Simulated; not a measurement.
## The substitutional impurity Tl_Al in AlN (F-43m) at charge 0

One charge state (0) of a substitutional impurity in AlN (F-43m), run in a cell of 54 host atoms with 1 Al taken out and 1 Tl put in.

Method: plane-wave PAW DFT, r2SCAN; relaxation and single points of a defect supercell.

### 1. Set-up

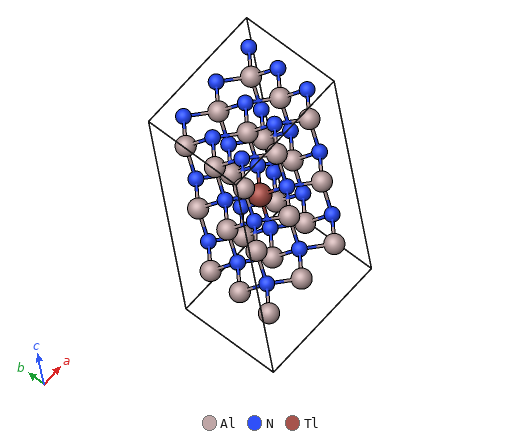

The cell as given, slightly off an axis (aluminium light grey, nitrogen blue, thallium brown).

The cell holds 54 atoms: 26 Al, 27 N and 1 Tl. Cell: a = 9.269 Å, b = 9.269 Å, c = 9.269 Å, α = 60.0°, β = 60.0°, γ = 60.0°. It derives from AlN (space group F-43m). Nearest the centre at fractional (0.333, 0.667, 0.667): Tl35 at 0.00 Å, N34 at 1.89 Å, N30 at 1.89 Å, N18 at 1.89 Å, N36 at 1.89 Å, Al23 at 3.09 Å, Al31 at 3.09 Å, Al5 at 3.09 Å.

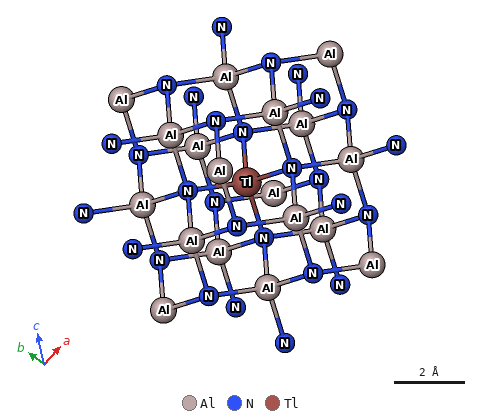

The atoms within 5 Å of the centre.

Structure file:

```xyz
54
Lattice="0.0000 6.5542 6.5542 6.5542 0.0000 6.5542 6.5542 6.5542 0.0000" Properties=species:S:1:pos:R:3 pbc="T T T"
Al    0.0000    0.0000    0.0000
N     1.0924    1.0924    1.0924
Al    2.1847    2.1847    0.0000
N     3.2771    3.2771    1.0924
Al    4.3695    4.3695    0.0000
N     5.4618    5.4618    1.0924
Al    2.1847    0.0000    2.1847
N     3.2771    1.0924    3.2771
Al    4.3695    2.1847    2.1847
N     5.4618    3.2771    3.2771
Al    6.5542    4.3695    2.1847
N     7.6466    5.4618    3.2771
Al    4.3695    0.0000    4.3695
N     5.4618    1.0924    5.4618
Al    6.5542    2.1847    4.3695
N     7.6466    3.2771    5.4618
Al    8.7389    4.3695    4.3695
N     9.8313    5.4618    5.4618
Al    0.0000    2.1847    2.1847
N     1.0924    3.2771    3.2771
Al    2.1847    4.3695    2.1847
N     3.2771    5.4618    3.2771
Al    4.3695    6.5542    2.1847
N     5.4618    7.6466    3.2771
Al    2.1847    2.1847    4.3695
N     3.2771    3.2771    5.4618
Al    4.3695    4.3695    4.3695
N     5.4618    5.4618    5.4618
Al    6.5542    6.5542    4.3695
N     7.6466    7.6466    5.4618
Al    4.3695    2.1847    6.5542
N     5.4618    3.2771    7.6466
Al    6.5542    4.3695    6.5542
N     7.6466    5.4618    7.6466
Tl    8.7389    6.5542    6.5542
N     9.8313    7.6466    7.6466
Al    0.0000    4.3695    4.3695
N     1.0924    5.4618    5.4618
Al    2.1847    6.5542    4.3695
N     3.2771    7.6466    5.4618
Al    4.3695    8.7389    4.3695
N     5.4618    9.8313    5.4618
Al    2.1847    4.3695    6.5542
N     3.2771    5.4618    7.6466
Al    4.3695    6.5542    6.5542
N     5.4618    7.6466    7.6466
Al    6.5542    8.7389    6.5542
N     7.6466    9.8313    7.6466
Al    4.3695    4.3695    8.7389
N     5.4618    5.4618    9.8313
Al    6.5542    6.5542    8.7389
N     7.6466    7.6466    9.8313
Al    8.7389    8.7389    8.7389
N     9.8313    9.8313    9.8313
```

Known beforehand: the electronic dielectric constant, 4.64, and the static one, 8.51, computed on the host (DFPT, PBEsol, on the r2SCAN cell), and a cell off the functional's own equilibrium shifts the ionic part.

The cell's shortest repeat is 9.3 Å.

### 2. Geometry, r2SCAN

Each atom starts 0.05 Å or so off its site in a random direction: a symmetric start keeps its symmetry, and would miss off-centre moves and Jahn–Teller distortions. Forces are taken at one point at (¼, ¼, ¼).

Input file q0.relax/input.yaml:

```yaml
crystal:
  lattice:
    - [0.0, 6.55418986, 6.55418986]
    - [6.55418986, 0.0, 6.55418986]
    - [6.55418986, 6.55418986, 0.0]
  atoms:
    - { symbol: Al, position: [0.0, 0.0, 0.0] }
    - { symbol: "N", position: [0.08333333, 0.08333333, 0.08333333] }
    - { symbol: Al, position: [0.0, 0.0, 0.33333333] }
    - { symbol: "N", position: [0.08333333, 0.08333333, 0.41666667] }
    - { symbol: Al, position: [0.0, 0.0, 0.66666667] }
    - { symbol: "N", position: [0.08333333, 0.08333333, 0.75] }
    - { symbol: Al, position: [0.0, 0.33333333, 0.0] }
    - { symbol: "N", position: [0.08333333, 0.41666667, 0.08333333] }
    - { symbol: Al, position: [0.0, 0.33333333, 0.33333333] }
    - { symbol: "N", position: [0.08333333, 0.41666667, 0.41666667] }
    - { symbol: Al, position: [0.0, 0.33333333, 0.66666667] }
    - { symbol: "N", position: [0.08333333, 0.41666667, 0.75] }
    - { symbol: Al, position: [0.0, 0.66666667, 0.0] }
    - { symbol: "N", position: [0.08333333, 0.75, 0.08333333] }
    - { symbol: Al, position: [0.0, 0.66666667, 0.33333333] }
    - { symbol: "N", position: [0.08333333, 0.75, 0.41666667] }
    - { symbol: Al, position: [0.0, 0.66666667, 0.66666667] }
    - { symbol: "N", position: [0.08333333, 0.75, 0.75] }
    - { symbol: Al, position: [0.33333333, 0.0, 0.0] }
    - { symbol: "N", position: [0.41666667, 0.08333333, 0.08333333] }
    - { symbol: Al, position: [0.33333333, 0.0, 0.33333333] }
    - { symbol: "N", position: [0.41666667, 0.08333333, 0.41666667] }
    - { symbol: Al, position: [0.33333333, 0.0, 0.66666667] }
    - { symbol: "N", position: [0.41666667, 0.08333333, 0.75] }
    - { symbol: Al, position: [0.33333333, 0.33333333, 0.0] }
    - { symbol: "N", position: [0.41666667, 0.41666667, 0.08333333] }
    - { symbol: Al, position: [0.33333333, 0.33333333, 0.33333333] }
    - { symbol: "N", position: [0.41666667, 0.41666667, 0.41666667] }
    - { symbol: Al, position: [0.33333333, 0.33333333, 0.66666667] }
    - { symbol: "N", position: [0.41666667, 0.41666667, 0.75] }
    - { symbol: Al, position: [0.33333333, 0.66666667, 0.0] }
    - { symbol: "N", position: [0.41666667, 0.75, 0.08333333] }
    - { symbol: Al, position: [0.33333333, 0.66666667, 0.33333333] }
    - { symbol: "N", position: [0.41666667, 0.75, 0.41666667] }
    - { symbol: Tl, position: [0.33333333, 0.66666667, 0.66666667] }
    - { symbol: "N", position: [0.41666667, 0.75, 0.75] }
    - { symbol: Al, position: [0.66666667, 0.0, 0.0] }
    - { symbol: "N", position: [0.75, 0.08333333, 0.08333333] }
    - { symbol: Al, position: [0.66666667, 0.0, 0.33333333] }
    - { symbol: "N", position: [0.75, 0.08333333, 0.41666667] }
    - { symbol: Al, position: [0.66666667, 0.0, 0.66666667] }
    - { symbol: "N", position: [0.75, 0.08333333, 0.75] }
    - { symbol: Al, position: [0.66666667, 0.33333333, 0.0] }
    - { symbol: "N", position: [0.75, 0.41666667, 0.08333333] }
    - { symbol: Al, position: [0.66666667, 0.33333333, 0.33333333] }
    - { symbol: "N", position: [0.75, 0.41666667, 0.41666667] }
    - { symbol: Al, position: [0.66666667, 0.33333333, 0.66666667] }
    - { symbol: "N", position: [0.75, 0.41666667, 0.75] }
    - { symbol: Al, position: [0.66666667, 0.66666667, 0.0] }
    - { symbol: "N", position: [0.75, 0.75, 0.08333333] }
    - { symbol: Al, position: [0.66666667, 0.66666667, 0.33333333] }
    - { symbol: "N", position: [0.75, 0.75, 0.41666667] }
    - { symbol: Al, position: [0.66666667, 0.66666667, 0.66666667] }
    - { symbol: "N", position: [0.75, 0.75, 0.75] }
  host:
    repeats: [3, 3, 3]
    atoms:
      - { symbol: Al, position: [0.0, 0.0, 0.0] }
      - { symbol: "N", position: [0.25, 0.25, 0.25] }
basis:
  ecutwfc: 500
  xc_grid: 2
hamiltonian:
  xc: r2scan
  pseudopotentials: { kind: paw, paw: { folder: soft_1 } }
kpoints:
  mp_grid: { grid: [1, 1, 1], shift: [0.25, 0.25, 0.25] }
scf:
  occupations: { method: fixed }
  max_iter: 80
output:
  forces: true
  charged_corrections:
    epsilon: 4.64
    static_epsilon: 8.51
    defect_position: [0.333333, 0.666667, 0.666667]
relax:
  f_tol: 0.02
  max_steps: 80
  random_displacement: { amplitude: 0.05, seed: 3810 }
checkpoint:
  write: "../q0.relax.run"
  compress: false
  write_wavefunctions: true
  write_every: 100000
```

Started as:

```bash
$ dft run input.yaml --threads 4 --pin off --max-ram 7536MiB --backend cpu --events-out ev --progress --plain --runs-dir out
```

Numbers of over 12 decimals in the logs are rounded to 6 here.

The log of the run:

```text
[... repeated set-up lines and file paths are left out, and long positions are rounded to six places ...]
Engine: dft, x86_64-unknown-linux-gnu
Pseudopotentials: kind: paw
Pseudopotential: Al, paw, valence charge 3, recommended cutoff 500 eV (meta_gga), soft_1/Al.paw
Pseudopotential: N, paw, valence charge 5, recommended cutoff 500 eV (meta_gga), soft_1/N.paw
Pseudopotential: Tl, paw, valence charge 13, recommended cutoff 500 eV (meta_gga), soft_1/Tl.paw
Functional definition: r2SCAN
  parameter k0 = 0.174
  parameter k1 = 0.065
  parameter a1 = 4.9479
  exchange = r2scan_x(k0 = k0, k1 = k1, a1 = a1)
  correlation = r2scan_c
Crystal: 54 atoms, lattice volume = 563.102 Å³
Basis set: ecut = 500 eV, 14331 PW (Γ), exchange–correlation on 144×144×144 points (8 copies of the dense FFT grid, shifted against one another)
Bands: 167, of which v1, the nominal top of the filled ones, is band 113 counted from 1 (112 counted from 0)
Symmetry: 1 space group operations
k-points: 1
Non-local potential: Al, projectors of the file, l = 0: 2, l = 1: 2, l = 2: 1
Non-local potential: N, projectors of the file, l = 0: 2, l = 1: 2, l = 2: 1
Non-local potential: Tl, projectors of the file, l = 0: 2, l = 1: 2, l = 2: 2, l = 3: 1
PAW form: soft (Blöchl's): semilocal exchange-correlation on the pseudo side does not see the compensation charge
PAW frozen core: Al, regenerated for the run's functional (the file was generated under x = pbe(κ = 0.804, μ = 0.219515), c = pbe(β = 0.066725))
PAW frozen core: N, regenerated for the run's functional (the file was generated under x = pbe(κ = 0.804, μ = 0.219515), c = pbe(β = 0.066725))
PAW frozen core: Tl, regenerated for the run's functional (the file was generated under x = pbe(κ = 0.804, μ = 0.219515), c = pbe(β = 0.066725))
PAW one-centre angular grid: Al, 302 points (default); XC on 160 Gauss nodes
PAW one-centre angular grid: N, 302 points (default); XC on 160 Gauss nodes
PAW one-centre angular grid: Tl, 590 points (default); XC on 160 Gauss nodes
Initial density: superposition of atomic densities (chi_scale 0.1, normalization cell, long waves kept (reshape's long-wave potential 0.27 eV rms))
Initial wavefunctions: pseudopotential atomic-orbital guess
Functional: x = r2scan, c = r2scan; τ floored in thin density (d = 2e-4 eV/Å³)
SCF iter   1: F=—  HF=-36002.955972 eV  |F-HF|=—  |Δ(HF+E_count)|=         —  Δρ=1.36e-1  dr2=1.29e2  dr2_τ=1.51e1  ethr=3.10e-3  ⟨swp⟩=5.0  Hψ=579  notcnv=0  defer=50
preconditioner: auto → Resta (q_TF=auto, 2.343 Å⁻¹)  ε∞=3.3  [insulator: Δε(μ)=5.330 eV  Ē_g=15.544 eV  n_scr=112 (ndim 8)  ℏωp=23.5 eV  f_vac=0.000  ε∞_Penn≈3.3]
SCF iter   2: F=—  HF=-35971.318433 eV  |F-HF|=—  |Δ(HF+E_count)|=    3.16e1  Δρ=4.75e-2  dr2=9.25e0  dr2_τ=2.73e0  ethr=3.10e-3  ⟨swp⟩=4.0  Hψ=367  notcnv=0  defer=50
SCF iter   3: F=—  HF=-35973.732645 eV  |F-HF|=—  |Δ(HF+E_count)|=    2.41e0  Δρ=2.40e-2  dr2=2.11e0  dr2_τ=1.16e-1  ethr=3.10e-3  ⟨swp⟩=3.0  Hψ=265  notcnv=0  defer=50
SCF iter   4: F=—  HF=-35974.011697 eV  |F-HF|=—  |Δ(HF+E_count)|=   2.79e-1  Δρ=2.58e-3  dr2=3.01e-2  dr2_τ=4.70e-3  ethr=9.33e-4  ⟨swp⟩=3.0  Hψ=232  notcnv=0  defer=50
SCF iter   5: F=—  HF=-35974.010733 eV  |F-HF|=—  |Δ(HF+E_count)|=   9.64e-4  Δρ=8.63e-4  dr2=3.61e-3  dr2_τ=5.39e-4  ethr=1.33e-5  ⟨swp⟩=3.0  Hψ=234  notcnv=0  defer=52
SCF iter   6: F=—  HF=-35974.010758 eV  |F-HF|=—  |Δ(HF+E_count)|=   2.53e-5  Δρ=2.94e-4  dr2=4.75e-4  dr2_τ=6.83e-5  ethr=1.60e-6  ⟨swp⟩=2.0  Hψ=282  notcnv=0  defer=52
SCF iter   7: F=—  HF=-35974.010760 eV  |F-HF|=—  |Δ(HF+E_count)|=   1.79e-6  Δρ=7.11e-5  dr2=2.70e-5  dr2_τ=2.24e-6  ethr=2.10e-7  ⟨swp⟩=2.0  Hψ=230  notcnv=0  defer=52
SCF iter   8: F=-35974.010762 eV  HF=-35974.010764 eV  |F-HF|=1.27e-6  |Δ(HF+E_count)|=   3.98e-6  Δρ=2.09e-5  dr2=2.34e-6  dr2_τ=3.23e-7  ethr=4.42e-9  ⟨swp⟩=4.0  Hψ=481  notcnv=0
SCF 1 converged in 8 iterations: F = -35974.010762 eV  dr2 = 2.34e-6
  greatest PAW one-centre occupation: 0.967 electrons in one spin orbital (limit 2), on the Tl atom at site 34 (counted from 0), in its partial waves of l = 2
relax step   1: F+E_penalty+E_count = -35974.01076236 eV  Δ(F+E_penalty+E_count) = +0.000e0 eV  max|allowed force component| = 6.176e0 eV/Å  Δτ_max = 0.0000 Å  (8 SCF iters, dr2 threshold 1.00e-5 eV, accepted)
[... the SCF cycles and remarks between the steps are left out from here to the last step ...]
relax step   2: F+E_penalty+E_count = -35978.51556313 eV  Δ(F+E_penalty+E_count) = -4.505e0 eV  max|allowed force component| = 1.764e0 eV/Å  Δτ_max = 0.1974 Å  (6 SCF iters, dr2 threshold 1.00e-4 eV, accepted)
relax step   3: F+E_penalty+E_count = -35979.26922465 eV  Δ(F+E_penalty+E_count) = -7.537e-1 eV  max|allowed force component| = 2.024e-1 eV/Å  Δτ_max = 0.0861 Å  (6 SCF iters, dr2 threshold 1.00e-4 eV, accepted)
relax step   4: F+E_penalty+E_count = -35979.27149775 eV  Δ(F+E_penalty+E_count) = -2.273e-3 eV  max|allowed force component| = 1.641e-1 eV/Å  Δτ_max = 0.0336 Å  (6 SCF iters, dr2 threshold 2.56e-6 eV, accepted)
relax step   5: F+E_penalty+E_count = -35979.28099375 eV  Δ(F+E_penalty+E_count) = -9.496e-3 eV  max|allowed force component| = 4.711e-2 eV/Å  Δτ_max = 0.0197 Å  (6 SCF iters, dr2 threshold 1.68e-6 eV, accepted)
SCF iter   1: F=—  HF=-35979.282056 eV  |F-HF|=—  |Δ(HF+E_count)|=         —  Δρ=2.83e-4  dr2=5.02e-4  dr2_τ=6.98e-4  ethr=1.92e-6  ⟨swp⟩=4.0  Hψ=332  notcnv=0  defer=52
SCF iter   2: F=—  HF=-35979.282080 eV  |F-HF|=—  |Δ(HF+E_count)|=   2.45e-5  Δρ=1.24e-4  dr2=1.06e-4  dr2_τ=5.79e-6  ethr=2.22e-7  ⟨swp⟩=2.0  Hψ=284  notcnv=0  defer=50
SCF iter   3: F=—  HF=-35979.282065 eV  |F-HF|=—  |Δ(HF+E_count)|=   1.52e-5  Δρ=5.29e-5  dr2=1.77e-5  dr2_τ=2.19e-6  ethr=4.69e-8  ⟨swp⟩=2.0  Hψ=201  notcnv=0  defer=50
SCF iter   4: F=—  HF=-35979.281828 eV  |F-HF|=—  |Δ(HF+E_count)|=   2.37e-4  Δρ=1.70e-5  dr2=1.92e-6  dr2_τ=2.24e-7  ethr=7.82e-9  ⟨swp⟩=2.0  Hψ=229  notcnv=0  defer=50
SCF iter   5: F=—  HF=-35979.281828 eV  |F-HF|=—  |Δ(HF+E_count)|=   2.91e-8  Δρ=5.69e-6  dr2=2.05e-7  dr2_τ=3.00e-8  ethr=8.50e-10  ⟨swp⟩=2.0  Hψ=228  notcnv=0  defer=50
SCF iter   6: F=-35979.281828 eV  HF=-35979.281828 eV  |F-HF|=1.75e-9  |Δ(HF+E_count)|=   1.49e-8  Δρ=1.67e-6  dr2=1.38e-8  dr2_τ=1.88e-9  ethr=4.42e-11  ⟨swp⟩=4.0  Hψ=400  notcnv=0
SCF 6 converged in 6 iterations: F = -35979.281828 eV  dr2 = 1.38e-8
relax step   6: F+E_penalty+E_count = -35979.28182801 eV  Δ(F+E_penalty+E_count) = -8.343e-4 eV  max|allowed force component| = 1.326e-2 eV/Å  Δτ_max = 0.0027 Å  (6 SCF iters, accepted)
NSCF: frozen V_eff on 1 k-points
the band table was solved once a step of the walk had ended and its energy, with any forces and stress, was formed, with the checks that follow a solve (956 applications of the Hamiltonian). They found nothing against the state; [...]
iter 1 solved again at ethr=6.12e-12 eV; its pass at ethr=3.10e-3 eV (dr2=1.38e-8 eV) is discarded
SCF iter   1: F=—  HF=-35979.281828 eV  |F-HF|=—  |Δ(HF+E_count)|=         —  Δρ=1.67e-6  dr2=1.38e-8  dr2_τ=1.88e-9  ethr=6.12e-12  ⟨swp⟩=1.0  Hψ=467  notcnv=0
SCF iter   2: F=-35979.281828 eV  HF=-35979.281828 eV  |F-HF|=1.49e-9  |Δ(HF+E_count)|=   1.06e-9  Δρ=7.64e-7  dr2=2.53e-9  dr2_τ=2.90e-10  ethr=6.11e-12  ⟨swp⟩=3.0  Hψ=395  notcnv=0
SCF 7 converged in 2 iterations: F = -35979.281828 eV  dr2 = 2.53e-9
NSCF: frozen V_eff on 1 k-points
the band table was solved once a step of the walk had ended and its energy, with any forces and stress, was formed, with the checks that follow a solve (642 applications of the Hamiltonian). They found nothing against the state; [...]
SCF converged after 2 iterations
Free energy (F): -35979.281828 eV
Harris-Foulkes:  -35979.281828 eV  (|F-HF|=1.49e-9)
Internal energy: -35979.281828 eV  (E = F + TS)
E sigma→0 (E₀):  -35979.281828 eV
Fermi energy:    7.428149 eV
--- Per-component energies (eV) ---
  E_band       = 366.954033
  E_kinetic    = 4526.055950
  E_local      = -6720.673516  (includes V_loc(G=0)·N_el)
  E_nonlocal   = 1487.876785
  E_hartree    = 2550.878921
  E_xc         = -2737.748766
  E_vxc        = -3284.072289  (∫ρ·V_xc dr)
  E_paw        = -26082.273589  (= ΣΔE_a)
  E_vpaw       = -921.297579  (= ΣTr[D̂ρ^β])
  E_aug_tail   = -0.000237  (compensation charges beyond the density's cutoff)
  E_vtau       = 177.307170  (kinetic-family band-sum trace: ∫τ·v_τ [+ j·A + Jᵃ·Aᵃ] dr)
  E_ewald      = -9002.075870
  E_core_change = -1.321507  (= ΣΔE_core)
  E_smearing   = -0.000000  (= −TS)
  E_closure    = -0.000000  (closes the sum)
  Σ components = -35979.281828   (vs F -35979.281828, Δ=0.00e0)
--- Forces (eV/Å), atoms counted from 1 ---
  atom   1  Al     0.00354623    -0.00461676     0.00120334
  atom   2  N      0.00036012     0.00637262    -0.00049840
  [... 2 atoms left out ...]
  atom   5  Al     0.00029355    -0.00543157     0.00486326
  [... 7 atoms left out ...]
  atom  13  Al     0.00376484     0.00056852    -0.00236395
  [... 4 atoms left out ...]
  atom  18  N     -0.00204722    -0.00089440    -0.00993262
  [... 4 atoms left out ...]
  atom  23  Al    -0.00116596    -0.00663326     0.00030010
  [... 6 atoms left out ...]
  atom  30  N      0.00286719    -0.00529689     0.00398524
  atom  31  Al     0.00036302    -0.00356410    -0.00128322
  [... 2 atoms left out ...]
  atom  34  N     -0.01316318    -0.00089008    -0.00029811
  atom  35  Tl     0.00663084     0.00832313    -0.00812114
  atom  36  N      0.00047314     0.00884546    -0.00075728
  [... 16 atoms left out ...]
  atom  53  Al    -0.00599124    -0.00312538     0.00112839
  [... 1 atom left out ...]
  max |Σ_I F_I| component: 5.63e-3 eV/Å
--- Band table (eV) ---
  k-point 0: bands = ["-8.6067", "-7.8773", "-7.5116", "-7.5105", [... 159 left out ...] "18.5336", "18.5787", "19.0199", "19.1820"]
--- Relaxed structure (6 steps of the walk, 6 accepted, 0 SCFs on fresh bases) ---
  F+E_penalty+E_count = -35979.28182801 eV   max|allowed force component| = 1.326e-2 eV/Å
  atoms:
    - { symbol: Al, position: [5.482564157604716e-5, -0.000647, 0.000414] }
    - { symbol: N, position: [0.083682, 0.082949, 0.083953] }
    [... 2 atoms left out ...]
    - { symbol: Al, position: [-0.004436, 0.003231, 0.667326] }
    [... 7 atoms left out ...]
    - { symbol: Al, position: [-0.004398, 0.666278, 0.004217] }
    [... 4 atoms left out ...]
    - { symbol: N, position: [0.051724, 0.759747, 0.760691] }
    [... 4 atoms left out ...]
    - { symbol: Al, position: [0.333442, 0.004446, 0.667397] }
    [... 6 atoms left out ...]
    - { symbol: N, position: [0.426846, 0.384458, 0.760776] }
    - { symbol: Al, position: [0.333457, 0.666346, 0.005466] }
    [... 2 atoms left out ...]
    - { symbol: N, position: [0.426807, 0.759797, 0.385504] }
    - { symbol: Tl, position: [0.334591, 0.667354, 0.668255] }
    - { symbol: N, position: [0.428772, 0.761743, 0.762712] }
    [... 16 atoms left out ...]
    - { symbol: Al, position: [0.671514, 0.666357, 0.667419] }
    [... 1 atom left out ...]
```

Elapsed: 66 s, on 4 threads of Intel Xeon Platinum 8259CL at 2.50GHz (Skylake/Cascade Lake), shared host; peak memory 1.3 GiB; 4 min of CPU time.

Step by step:

| step | energy less that of the first step (eV) | largest force component (eV/Å) |
| --- | --- | --- |
| 1 | 0.0000 | 6.1764 |
| 2 | -4.5048 | 1.7636 |
| 3 | -5.2585 | 0.2024 |
| 4 | -5.2607 | 0.1641 |
| 5 | -5.2702 | 0.0471 |
| 6 | -5.2711 | 0.0133 |

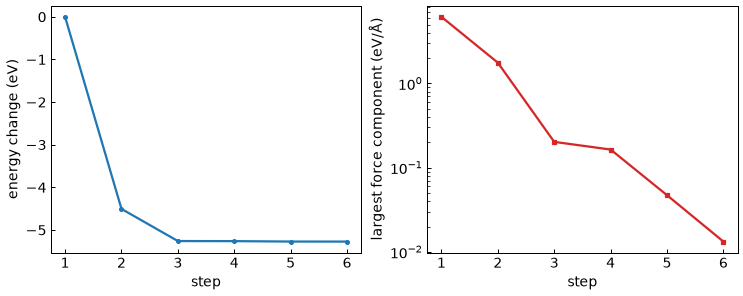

Energy and largest force along the relaxation.

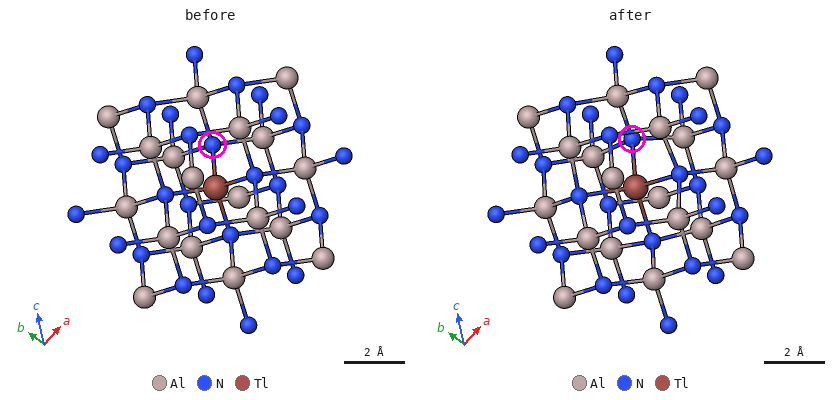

Before and after: the atoms that start within 5 Å of the centre. N36, which moves most, is ringed if it is among them.

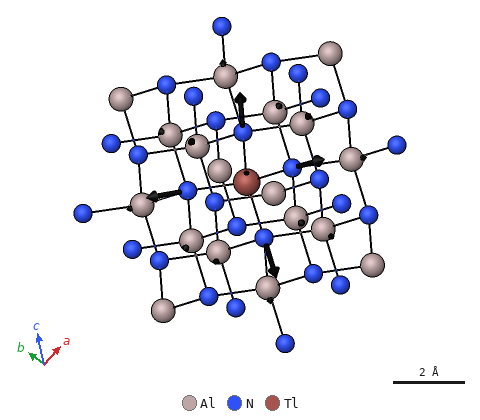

Displacements in the relaxation from the typed sites near the centre, exaggerated, the mean shift taken out; the longest in the cell stands for 0.27 Å.

The atoms that moved most (Å, from the sites as typed, ahead of the random displacement, the mean shift of all atoms taken out):

| atom | dx | dy | dz | length |
| --- | --- | --- | --- | --- |
| N36 | 0.159 | 0.158 | 0.159 | 0.274 |
| N30 | -0.142 | 0.133 | -0.142 | 0.241 |
| N34 | -0.142 | -0.142 | 0.133 | 0.241 |
| N18 | 0.132 | -0.142 | -0.141 | 0.240 |
| Al23 | 0.032 | 0.001 | 0.032 | 0.046 |
| Al31 | 0.032 | 0.032 | 0.001 | 0.045 |
| Al53 | 0.001 | 0.032 | 0.032 | 0.045 |
| Al29 | -0.030 | -0.003 | -0.030 | 0.042 |

The largest force component ends at 0.0133 eV/Å, within the tolerance of 0.02 eV/Å. The energy fell by 5.27 eV, counted from the randomly displaced start.

Neighbours of Tl35 at the end:

| atom | distance (Å) |
| --- | --- |
| N34 | 2.140 |
| N18 | 2.141 |
| N30 | 2.141 |
| N36 | 2.142 |
| Al53 | 3.114 |
| Al23 | 3.115 |
| Al31 | 3.116 |
| Al51 | 3.126 |
| Al47 | 3.127 |
| Al21 | 3.127 |
| Al5 | 3.128 |
| Al25 | 3.128 |
| Al13 | 3.128 |
| Al33 | 3.151 |
| Al29 | 3.152 |
| Al17 | 3.152 |

[end of part 1 of 2]

[Logs are printed without paths, hosts, clocks, repeated set-up lines and the standing remarks that a program may print on its own settings, such as how far it seeks lower states.]

[Hosts, paths, dates, database ids (printed as entryN), source tags and the programs' standing remarks are cut or masked in the printed files.]

[A defect's name tells the site on which it was built; relaxed atoms can leave that site.]

[For some hosts the program warned that the k-mesh of the response run may be too coarse for force constants and the static dielectric constant; such warnings are not shown here.]
